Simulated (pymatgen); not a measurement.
# The Debye–Waller factor in a powder pattern: MgCl₂

MgCl₂, tetragonal, space group P4̄m2 (No. 115), with a = 3.933 Å and c = 5.664 Å (computed by DFT). The lines were computed for Cu Kα radiation (1.5418 Å) by kinematic theory, once with the atoms at rest and then with B factors that average 0.96 Å², 1.91 Å² and 3.82 Å². Each pattern is scaled to its strongest line; the right panel compares each line with its height for atoms at rest, relative to the line at the lowest angle.

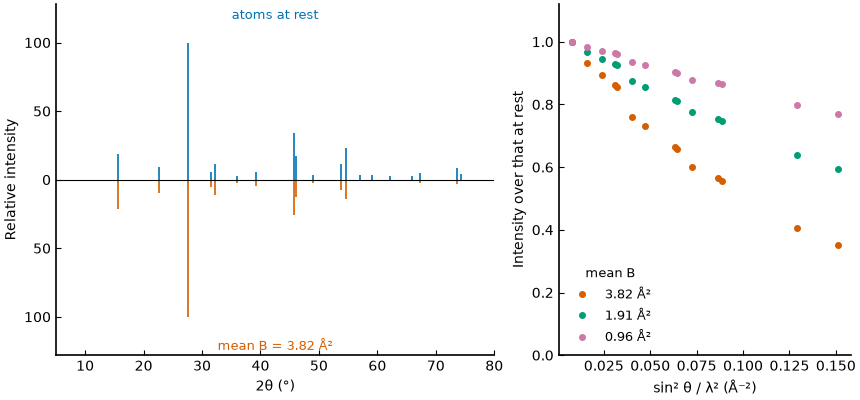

Thermal motion leaves every line where it is and weakens it by exp(−2B sin² θ/λ²), the more the higher the angle. (213) at 73.59°, the line at the highest angle that all runs share, keeps 35 % of its intensity when B averages 3.82 Å², measured against (001) at 15.64°. The formula with that mean B gives 34 %. MgCl₂ normally takes another structure (R3̄m).

What the underlying runs cost (pymatgen, X-ray powder pattern, MgCl2): 4 runs, 1.3 to 1.7 s each, on 1 thread of Arm Neoverse V2, shared host.
